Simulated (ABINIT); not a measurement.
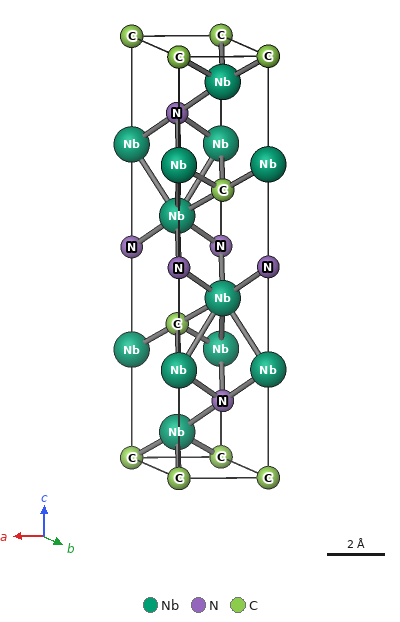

Fig. 1: The structure (ball-and-stick view of the cell 3 times as large as that of the calculation, set on its symmetry axes, seen at an oblique angle). An atom can appear more than once, as a periodic image.

Band-structure run of Nb2CN (part 1 of 3)

The run: band-structure run of Nb2CN (4 atoms in the cell). Method and program: Kohn-Sham DFT of a periodic cell, TB-mBJ, JTH PAW LDA v2.0, no spin polarisation (ABINIT 10.8.3).

The structure derives from a Materials Project entry.

## What the program printed
```
.Version 10.8.3 of ABINIT
 DATASET    1 : space group R-3 m (#166); Bravais hR (rhombohedral)
================================================================================
 Values of the parameters that define the memory need for DATASET  1.
     intxc =       0    ionmov =       0      iscf =       7    lmnmax =      18
     lnmax =       6     mgfft =      54  mpssoang =       3    mqgrid =    3001
     natom =       4  nloc_mem =       2    nspden =       1   nspinor =       1
    nsppol =       1      nsym =      12    n1xccc =       1    ntypat =       3
    occopt =       3   xclevel =       2
       mpw =        2551          nfft =      157464          nkpt =          44
Pmy_natom=         1
 PAW method is used; the additional fine FFT grid is defined by:
   mgfftf=        72    nfftf =    373248
================================================================================
================================================================================

 DATASET    2 : space group R-3 m (#166); Bravais hR (rhombohedral)
================================================================================
 Values of the parameters that define the memory need for DATASET  2.
     intxc =       0    ionmov =       0      iscf =      -2    lmnmax =      18
     lnmax =       6     mgfft =      54  mpssoang =       3    mqgrid =    3001
     natom =       4  nloc_mem =       2    nspden =       1   nspinor =       1
    nsppol =       1      nsym =      12    n1xccc =       1    ntypat =       3
    occopt =       3   xclevel =       2
       mpw =        2545          nfft =      157464          nkpt =          16
Pmy_natom=         1
 PAW method is used; the additional fine FFT grid is defined by:
   mgfftf=        72    nfftf =    373248
================================================================================
================================================================================

--------------------------------------------------------------------------------
------------- Echo of variables that govern the present computation ------------
--------------------------------------------------------------------------------
 -outvars: echo values of preprocessed input variables --------
            acell      1.0402049042E+01  1.0402049042E+01  1.0402049042E+01 Bohr
              amu      9.29063800E+01  1.40067400E+01  1.20110000E+01
           diemix      3.00000000E-01
             ecut      3.10000000E+01 Hartree
           getden1          0
           getden2          1
          getkden1          0
          getkden2          1
             iscf1          7
             iscf2         -2
              ixc     -208012
           jdtset        1    2
           kptopt1          1
           kptopt2         -2
         kptrlatt        7    0    0      0    7    0      0    0    7
          kptrlen1     4.20233710E+01
          kptrlen2     3.00000000E+01
            natom           4
            nband1         22
            nband2         28
           nbdbuf1          0
           nbdbuf2          4
           ndtset           2
           ndivsm1          0
           ndivsm2          6
            ngfft          54      54      54
          ngfftdg          72      72      72
             nkpt1         44
             nkpt2         16
            nstep         100
             nsym          12
           ntypat           3
           occopt           3
        optforces           0
        optstress           0
        pawecutdg      5.30000000E+01 Hartree
         pawxcdev           0
        prtebands           0
           prteig1          0
           prteig2          1
          prtkden           1
           prtvol1          0
           prtvol2         -3
            prtwf           0
            rprim      2.8856519930E-01  1.6660319550E-01  9.4285391290E-01
                      -2.8856519930E-01  1.6660319550E-01  9.4285391290E-01
                       0.0000000000E+00 -3.3320639100E-01  9.4285391290E-01
           shiftk1     0.00000000E+00  0.00000000E+00  0.00000000E+00
           shiftk2     5.00000000E-01  5.00000000E-01  5.00000000E-01
          spgroup         166
           tolvrs1     1.00000000E-07
           tolvrs2     0.00000000E+00
           tolwfr1     0.00000000E+00
           tolwfr2     1.00000000E-11
           tsmear      1.83747000E-03 Hartree
            typat      1  1  2  3
          usekden           1
           useylm           1
           xangst      1.1224205673E-16  7.0090990462E-17  3.9951728543E+00
                       1.8160838029E-16  3.1724436435E-17  1.1574722445E+01
                       0.0000000000E+00  0.0000000000E+00  7.7849476498E+00
                       0.0000000000E+00  0.0000000000E+00  0.0000000000E+00
            xcart      2.1210674703E-16  1.3245277587E-16  7.5497825203E+00
                       3.4319010092E-16  5.9950496360E-17  2.1873055405E+01
                       0.0000000000E+00  0.0000000000E+00  1.4711418963E+01
                       0.0000000000E+00  0.0000000000E+00  0.0000000000E+00
             xred      2.5659600000E-01  2.5659600000E-01  2.5659600000E-01
                       7.4340400000E-01  7.4340400000E-01  7.4340400000E-01
                       5.0000000000E-01  5.0000000000E-01  5.0000000000E-01
                       0.0000000000E+00  0.0000000000E+00  0.0000000000E+00
            znucl       41.00000    7.00000    6.00000

================================================================================

 chkinp: Checking input parameters for consistency, jdtset=   1.

 chkinp: Checking input parameters for consistency, jdtset=   2.

================================================================================
== DATASET  1 ==================================================================

--- !DatasetInfo
iteration_state: {dtset: 1, }
dimensions: {natom: 4, nkpt: 44, mband: 22, nsppol: 1, nspinor: 1, nspden: 1, mpw: 2551, }
cutoff_energies: {ecut:  31.0, pawecutdg:  53.0, }
electrons: {nelect:   3.50000000E+01, charge:   0.00000000E+00, occopt:   3.00000000E+00, tsmear:   1.83747000E-03, }
meta: {optdriver: 0, ionmov: 0, optcell: 0, iscf: 7, paral_kgb: 0, }
...

 Real(R)+Recip(G) space primitive vectors, cartesian coordinates (Bohr,Bohr^-1):
 R(1)=  3.0016694  1.7330146  9.8076126  G(1)=  0.1665740  0.0961715  0.0339872
 R(2)= -3.0016694  1.7330146  9.8076126  G(2)= -0.1665740  0.0961715  0.0339872
 R(3)=  0.0000000 -3.4660292  9.8076126  G(3)=  0.0000000 -0.1923431  0.0339872
 Unit cell volume ucvol=  3.0611149E+02 bohr^3
 Angles (23,13,12)=  3.35441522E+01  3.35441522E+01  3.35441522E+01 degrees

 Coarse grid specifications (used for wave-functions):

 getcut: wavevector=  0.0000  0.0000  0.0000  ngfft=  54  54  54
         ecut(hartree)=     31.000   => boxcut(ratio)=   2.07281

 Fine grid specifications (used for densities):

 getcut: wavevector=  0.0000  0.0000  0.0000  ngfft=  72  72  72
         ecut(hartree)=     53.000   => boxcut(ratio)=   2.11208

--- Pseudopotential description ------------------------------------------------
- pspini: atom type   1  psp file is ./Nb.LDA_PW-JTH.xml
 Pseudopotential format is: paw10
 basis_size (lnmax)=  6 (lmn_size= 18), orbitals=   0   0   1   1   2   2
 Spheres core radius: rc_sph= 2.22094190
 Shapefunction is BESSEL type: shapef(r,l)=aa(1,l)*jl(q(1,l)*r)+aa(2,l)*jl(q(2,l)*r)
 Radius for shape functions =  1.90969629
 Compensation charge density is not taken into account in XC energy/potential

- pspini: atom type   2  psp file is ./N.LDA_PW-JTH.xml
 Pseudopotential format is: paw10
 basis_size (lnmax)=  4 (lmn_size=  8), orbitals=   0   0   1   1
 Spheres core radius: rc_sph= 1.20497474
 Shapefunction is SIN type: shapef(r)=[sin(pi*r/rshp)/(pi*r/rshp)]**2
 Radius for shape functions =  1.00243812
 Compensation charge density is not taken into account in XC energy/potential

- pspini: atom type   3  psp file is ./C.LDA_PW-JTH.xml
 Pseudopotential format is: paw10
 basis_size (lnmax)=  4 (lmn_size=  8), orbitals=   0   0   1   1
 Spheres core radius: rc_sph= 1.50736703
 Shapefunction is SIN type: shapef(r)=[sin(pi*r/rshp)/(pi*r/rshp)]**2
 Radius for shape functions =  1.30052589
 Compensation charge density is not taken into account in XC energy/potential

   1.34266001E+03                                ecore*ucvol(ha*bohr**3)
--------------------------------------------------------------------------------

================================================================================

--- !BeginCycle
iteration_state: {dtset: 1, }
solver: {iscf: 7, nstep: 100, nline: 4, wfoptalg: 10, }
tolerances: {tolvrs: 1.00E-07, }
...

     iter   Etot(hartree)      deltaE(h)  residm     vres2
 ETOT  1  -109.80822195117    -1.098E+02 1.001E+00 1.734E+04
 ETOT  2  -110.15222290706    -3.440E-01 3.119E-02 3.448E+03
 ETOT  3  -109.97396653006     1.783E-01 8.195E-03 1.140E+03
 ETOT  4  -109.64861612630     3.254E-01 5.486E-03 5.301E+02
 ETOT  5  -109.79232992063    -1.437E-01 4.977E-03 8.058E+01
 ETOT  6  -109.76786892038     2.446E-02 1.045E-03 4.784E+01
 ETOT  7  -109.77651809412    -8.649E-03 1.139E-03 9.867E+00
 ETOT  8  -109.78712664098    -1.061E-02 5.587E-04 1.552E+01
 ETOT  9  -109.78543476314     1.692E-03 2.166E-04 4.286E+00
 ETOT 10  -109.77913821072     6.297E-03 2.390E-04 6.960E-01
 ETOT 11  -109.77736680044     1.771E-03 1.162E-04 2.576E-01
 ETOT 12  -109.77896487808    -1.598E-03 1.775E-04 7.954E-02
 ETOT 13  -109.77940779715    -4.429E-04 8.025E-05 3.759E-02
 ETOT 14  -109.77952106606    -1.133E-04 1.259E-04 1.830E-02
 ETOT 15  -109.77960024000    -7.917E-05 5.190E-05 9.043E-03
 ETOT 16  -109.77952821590     7.202E-05 1.337E-04 4.343E-03
 ETOT 17  -109.77950751228     2.070E-05 4.756E-05 2.102E-03
 ETOT 18  -109.77949315344     1.436E-05 1.328E-04 1.070E-03
 ETOT 19  -109.77950471012    -1.156E-05 4.945E-05 5.354E-04
 ETOT 20  -109.77949152401     1.319E-05 1.235E-04 2.600E-04
 ETOT 21  -109.77950496393    -1.344E-05 4.860E-05 1.236E-04
 ETOT 22  -109.77950995535    -4.991E-06 1.100E-04 5.979E-05
 ETOT 23  -109.77950426394     5.691E-06 4.550E-05 3.089E-05
 ETOT 24  -109.77950549901    -1.235E-06 1.058E-04 1.459E-05
 ETOT 25  -109.77950478006     7.189E-07 4.068E-05 7.143E-06
 ETOT 26  -109.77950600459    -1.225E-06 9.257E-05 3.417E-06
 ETOT 27  -109.77950603747    -3.289E-08 3.477E-05 1.682E-06
 ETOT 28  -109.77950618337    -1.459E-07 5.037E-05 8.203E-07
 ETOT 29  -109.77950615728     2.610E-08 3.028E-05 4.105E-07
 ETOT 30  -109.77950603674     1.205E-07 4.090E-05 1.959E-07
 ETOT 31  -109.77950601701     1.973E-08 2.457E-05 9.593E-08

 At SCF step   31       vres2   =  9.59E-08 < tolvrs=  1.00E-07 =>converged.

Result for kinetic energy density :

--------------------------------------------------------------------------------
 Total kinetic energy density [Ha/Bohr^3]
)     Maximum=    2.2920E+00  at reduced coord.    0.5000    0.5000    0.5000
)     Minimum=    7.3945E-03  at reduced coord.    0.1389    0.1389    0.1250
   Integrated=    3.5349E+01
--------------------------------------------------------------------------------

--- !ResultsGS
iteration_state: {dtset: 1, }
comment   : Summary of ground state results
lattice_vectors:
- [  3.0016694,   1.7330146,   9.8076126, ]
- [ -3.0016694,   1.7330146,   9.8076126, ]
- [  0.0000000,  -3.4660292,   9.8076126, ]
lattice_lengths: [  10.40205,   10.40205,   10.40205, ]
lattice_angles: [ 33.544,  33.544,  33.544, ] # degrees, (23, 13, 12)
lattice_volume:   3.0611149E+02
convergence: {deltae:  1.973E-08, res2:  9.593E-08, residm:  2.457E-05, diffor:  0.000E+00, }
etotal    :  -1.09779506E+02
entropy   :   0.00000000E+00
fermie    :   5.53609392E-01
cartesian_stress_tensor: null
pressure_GPa: null
xred      :
- [  2.5660E-01,   2.5660E-01,   2.5660E-01, Nb]
- [  7.4340E-01,   7.4340E-01,   7.4340E-01, Nb]
- [  5.0000E-01,   5.0000E-01,   5.0000E-01,  N]
- [  0.0000E+00,   0.0000E+00,   0.0000E+00,  C]
cartesian_forces: null
force_length_stats: {min: null, max: null, mean: null, }
...

 Integrated electronic density in atomic spheres:
 ------------------------------------------------
 Atom  Sphere_radius  Integrated_density
    1        2.22094         10.15056035
    2        2.22094         10.15056035
    3        1.20497          2.50998141
    4        1.50737          2.47499105

================================================================================

 ----iterations are completed or convergence reached----
```

Time and hardware: the TB-mBJ band structure behind this (4 atoms in its input) took 7.8 min of wall time on 4 MPI ranks of Arm Neoverse V2. Command: `mpirun --bind-to none -np 4 abinit run.abi > log 2>&1`. The host was shared with other jobs.
